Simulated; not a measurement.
# H₂Cl (doublet): from Hartree-Fock to the top rungs at distance Cl1–H2 along a hydrogen transfer = 1.403 Å, cc-pVDZ, part 2 of 2

Gaussian basis; cc-pVDZ, core rule «outside noble gas», up to 5 orbitals frozen. Earlier steps stand in the parts before.

### Step 14. CASSCF and MRCISD+Q, 9 electrons in 6 orbitals

in.yaml

```yaml
crystal:
  periodic: [false, false, false]
  atoms:
    - {symbol: Cl, position_ang: [0.000000, 0.000000, -1.239000]}
    - {symbol: H, position_ang: [0.000000, 0.000000, 0.164000]}
    - {symbol: H, position_ang: [0.000000, 0.000000, 1.075000]}
basis:
  gaussian: {orbitals: cc-pVDZ}
magnetization: {spin_polarized: false, initial_magnetization: 1}
correlation: {method: fic_mrcisd_q, electrons: outside_noble_gas, active_space: {window: {electrons: 9, orbitals: 6}, shells: [{species: Cl, l: s, shell: 3}, {species: Cl, l: p, shell: 3}, {species: H, l: s, shell: 1}]}}
```

Started as:

```sh
$ dft run in.yaml --threads 1 --pin off --events-out ev --progress --plain --max-ram 3968MiB --backend cpu
```

Output, cut to the lines that bear on the results:

```text
Functional definition: HF
  name "HF"
  cite "Fock, Z. Phys. 61, 126 (1930) doi:10.1007/BF01340294"
  parent pbe
[...]
474 factors; integrals over basis functions are off by at most 2.1e-7 eV
[...]
mean field -12532.33565187 eV, -460.5548404841 hartree, gradient 4.9e-6 eV, S^2 0.750000; 3 other end points of the search recorded, 0 dependent functions left out
reference -12532.33565187 eV, -460.5548404841 hartree; 10, 9 occupied and 18, 19 virtual orbitals, 474 factors
state -12533.06812881 eV, -460.5817585151 hartree
contracted CI cycle   1: correlation 0.00000000 eV, 0.0000000000 hartree, residual 1.76e1 eV
contracted CI cycle   2: correlation -3.99883729 eV, -0.1469545600 hartree, residual 2.84e0 eV
contracted CI cycle   3: correlation -4.11350437 eV, -0.1511684974 hartree, residual 5.79e-1 eV
contracted CI cycle   4: correlation -4.11861325 eV, -0.1513562451 hartree, residual 1.14e-1 eV
contracted CI cycle   5: correlation -4.11879753 eV, -0.1513630175 hartree, residual 2.15e-2 eV
contracted CI cycle   6: correlation -4.11880378 eV, -0.1513632470 hartree, residual 4.08e-3 eV
contracted CI cycle   7: correlation -4.11880401 eV, -0.1513632554 hartree, residual 8.32e-4 eV
state -12533.06812881 eV, -460.5817585151 hartree; corrected -12537.42728869 eV, -460.7419546860 hartree
Total energy: -12537.42728869 eV, -460.7419546860 hartree
Checks for a lower state left out: starts, orbital_swaps
```

Wall time 0.64 s (1 thread of AMD EPYC 7R13, shared host).

From the report: 32 determinants; active occupations 2.00, 2.00, 2.00, 1.97, 1.00, 0.03.

### Step 15. CASSCF and NEVPT2, 9 electrons in 6 orbitals

in.yaml

```yaml
crystal:
  periodic: [false, false, false]
  atoms:
    - {symbol: Cl, position_ang: [0.000000, 0.000000, -1.239000]}
    - {symbol: H, position_ang: [0.000000, 0.000000, 0.164000]}
    - {symbol: H, position_ang: [0.000000, 0.000000, 1.075000]}
basis:
  gaussian: {orbitals: cc-pVDZ}
magnetization: {spin_polarized: false, initial_magnetization: 1}
correlation: {method: sc_nevpt2, electrons: outside_noble_gas, active_space: {window: {electrons: 9, orbitals: 6}, shells: [{species: Cl, l: s, shell: 3}, {species: Cl, l: p, shell: 3}, {species: H, l: s, shell: 1}]}}
```

The command is unchanged.

Output:

```text
Functional definition: HF
  name "HF"
  cite "Fock, Z. Phys. 61, 126 (1930) doi:10.1007/BF01340294"
  parent pbe
  exchange = exact_x
  correlation = 0
474 factors; integrals over basis functions are off by at most 2.1e-7 eV
mean field evaluation 1: about -12531.8440 eV, gradient 9.4e0 eV
mean field evaluation 2: about -12531.8499 eV, gradient 9.4e0 eV
mean field evaluation 4: about -12532.3169 eV, gradient 1.1e0 eV
mean field evaluation 8: about -12532.3350 eV, gradient 1.3e-1 eV
mean field evaluation 16: about -12530.1687 eV, gradient 1.6e0 eV
mean field evaluation 32: about -12530.1814 eV, gradient 6.1e-2 eV
mean field -12532.33565187 eV, -460.5548404841 hartree, gradient 4.9e-6 eV, S^2 0.750000; 3 other end points of the search recorded, 0 dependent functions left out
reference -12532.33565187 eV, -460.5548404841 hartree; 10, 9 occupied and 18, 19 virtual orbitals, 474 factors
state -12533.06812881 eV, -460.5817585151 hartree
state -12533.06812881 eV, -460.5817585151 hartree; corrected -12536.48270867 eV, -460.7072420103 hartree
Total energy: -12536.48270867 eV, -460.7072420103 hartree
Checks for a lower state left out: starts, orbital_swaps
```

It took 0.36 s on 1 thread of AMD EPYC 7R13, shared host.

From the report: 32 determinants; active occupations 2.00, 2.00, 2.00, 1.97, 1.00, 0.03.

### Step 16. Full CI

in.yaml

```yaml
crystal:
  periodic: [false, false, false]
  atoms:
    - {symbol: Cl, position_ang: [0.000000, 0.000000, -1.239000]}
    - {symbol: H, position_ang: [0.000000, 0.000000, 0.164000]}
    - {symbol: H, position_ang: [0.000000, 0.000000, 1.075000]}
basis:
  gaussian: {orbitals: cc-pVDZ}
magnetization: {spin_polarized: false, initial_magnetization: 1}
correlation: {method: fci, electrons: outside_noble_gas}
```

Started as:

```sh
$ dft run in.yaml --threads 2 --pin off --events-out ev --progress --plain --max-ram 23808MiB --backend cuda --devices 0, --max-vram 18GiB
```

Output, cut to the lines that bear on the results:

```text
Functional definition: HF
  name "HF"
  cite "Fock, Z. Phys. 61, 126 (1930) doi:10.1007/BF01340294"
  parent pbe
[...]
474 factors; integrals over basis functions are off by at most 2.1e-7 eV
[...]
mean field -12532.33565187 eV, -460.5548404841 hartree, gradient 4.9e-6 eV, S^2 0.750000; 3 other end points of the search recorded, 0 dependent functions left out
determinant -12532.33565187 eV, -460.5548404841 hartree, with singles and doubles -12537.33010126 eV, -460.7383831137 hartree
determinant -12530.18138175 eV, -460.4756725172 hartree, with singles and doubles -12535.01444851 eV, -460.6532844448 hartree
5 core orbitals not correlated: weight in the atoms' cores, before any rotation towards them, 1.000 or more for the frozen orbitals, at most 0.000 for the correlated occupied ones
reference -12532.33565187 eV, -460.5548404841 hartree; 5, 4 occupied and 18, 19 virtual orbitals, 474 factors
state -12537.43107895 eV, -460.7420939753 hartree
Total energy: -12537.43107895 eV, -460.7420939753 hartree
```

Run time: 8 s. Hardware: 1 × H100 (card shared with other runs) with 2 threads of AMD EPYC 7R13, shared host; peak host memory 0.86 GiB.

From the report: 74,488,220 determinants, symmetry A1.

### Step 17. Natural occupations

Natural occupations of the FCI state about the gap (report; correlated orbitals 1 to 10): 1.980, 1.963, 1.963, 1.950, 0.998, 0.035, 0.014, 0.014, 0.014, 0.014. The count of effectively unpaired electrons, Σ n²(2 − n)², is 1.03; a single determinant of this spin has 1.

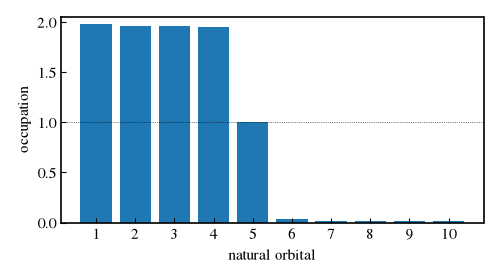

Natural occupations of the FCI state.

### Step 18. All levels against the top one

The yardstick is full CI for this spin, exact in this basis with these frozen cores. Rows without a time come out of other runs: HF, MP2 and CCSD of CCSD(T), CCSDT of CCSDT(Q), CASSCF and MRCISD of the multireference runs.

Differences are taken before rounding.

```
          method  energy from the lowest RHF (meV)  from FCI (meV)         time
             RHF                               0.0         +5095.4             
             UHF                            -252.3         +4843.1             
            RMP2                           -4469.2          +626.3             
            UMP2                           -4427.2          +668.3             
            CISD                           -4765.3          +330.2       0.58 s
           RCCSD                           -4994.4          +101.0             
           UCCSD                           -5001.1           +94.4             
        RCCSD(T)                           -5077.4           +18.1       0.64 s
        UCCSD(T)                           -5077.6           +17.8       0.61 s
         BCCD(T)                           -5077.6           +17.8       0.82 s
          RCCSDT                           -5087.0            +8.4             
          UCCSDT                           -5087.6            +7.9             
          CISDTQ                           -5086.9            +8.5  2.5 s (GPU)
       RCCSDT(Q)                           -5094.8            +0.6        4.3 s
       UCCSDT(Q)                           -5094.9            +0.6        3.5 s
         RCCSDTQ                           -5095.1            +0.3    9 s (GPU)
         UCCSDTQ                           -5095.3            +0.2  9.5 s (GPU)
     CASSCF pair                            -675.8         +4419.6             
     NEVPT2 pair                           -4524.1          +571.3       0.39 s
     MRCISD pair                           -4843.9          +251.5             
   MRCISD+Q pair                           -5091.8            +3.7       0.54 s
  CASSCF valence                            -732.5         +4363.0             
  NEVPT2 valence                           -4147.1          +948.4       0.36 s
  MRCISD valence                           -4851.3          +244.1             
MRCISD+Q valence                           -5091.6            +3.8       0.64 s
             FCI                           -5095.4               0    8 s (GPU)
```

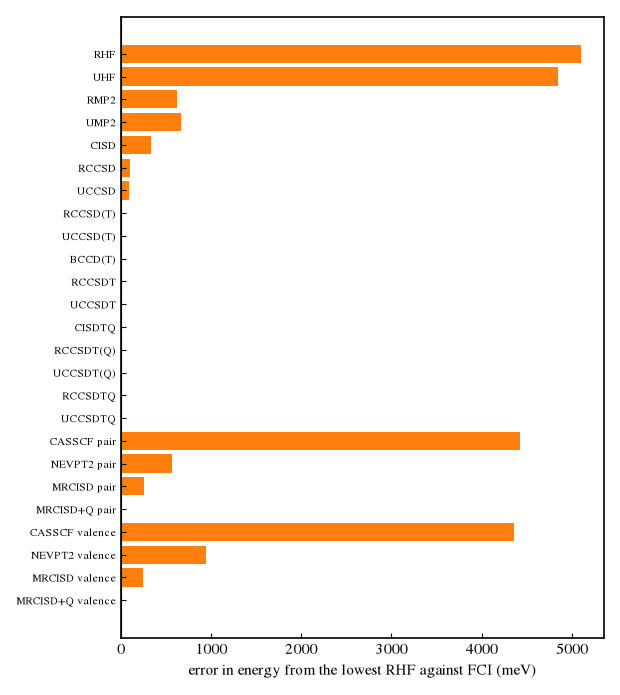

Error of each method against FCI.

Some runs used a GPU and others CPU threads alone; cost is compared among the CPU runs only.

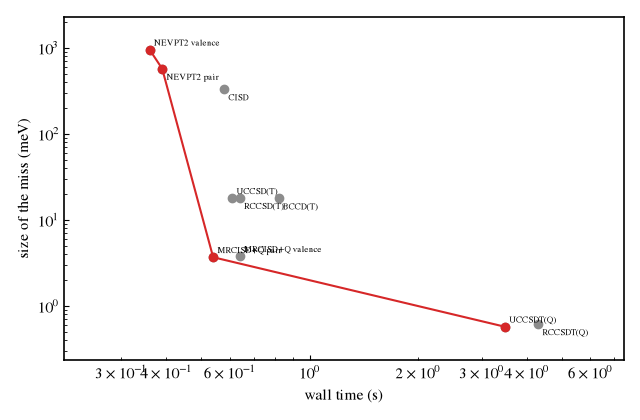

Miss against cost. Red marks the levels that no quicker level drawn beats. Times are from a shared host. Runs this short are mostly start-up, so their order is noise.

### Step 19. Summary of results

What follows sums up all 2 parts.

| quantity | value |
| --- | --- |
| FCI below the RHF energy | -5.0954 eV |
| RMP2 from FCI | +626.3 meV |
| UMP2 from FCI | +668.3 meV |
| RCCSD from FCI | +101.0 meV |
| RCCSD(T) from FCI | +18.1 meV |
| UCCSD(T) from FCI | +17.8 meV |
| RCCSDT(Q) from FCI | +0.6 meV |
| UCCSDT(Q) from FCI | +0.6 meV |
| NEVPT2 pair from FCI | +571.3 meV |
| MRCISD+Q pair from FCI | +3.7 meV |
| NEVPT2 valence from FCI | +948.4 meV |
| levels within 1 kcal/mol (43 meV) | RCCSD(T), UCCSD(T), BCCD(T), RCCSDT, UCCSDT, CISDTQ, RCCSDT(Q), UCCSDT(Q), RCCSDTQ, UCCSDTQ, MRCISD+Q pair, MRCISD+Q valence |
| T1 diagnostic | 0.023 |
| effectively unpaired electrons | 1.03 |

In words: RCCSD(T) lands +18.1 meV from the yardstick (0.4 % of the correlation energy). One determinant dominates. Of the multireference levels listed MRCISD+Q pair comes nearest in total energy (+3.7 meV), which doesn't show that its space is the better one. These misses are within one basis, not against nature; the frozen cores of restricted and unrestricted runs differ, which can shift their rows.
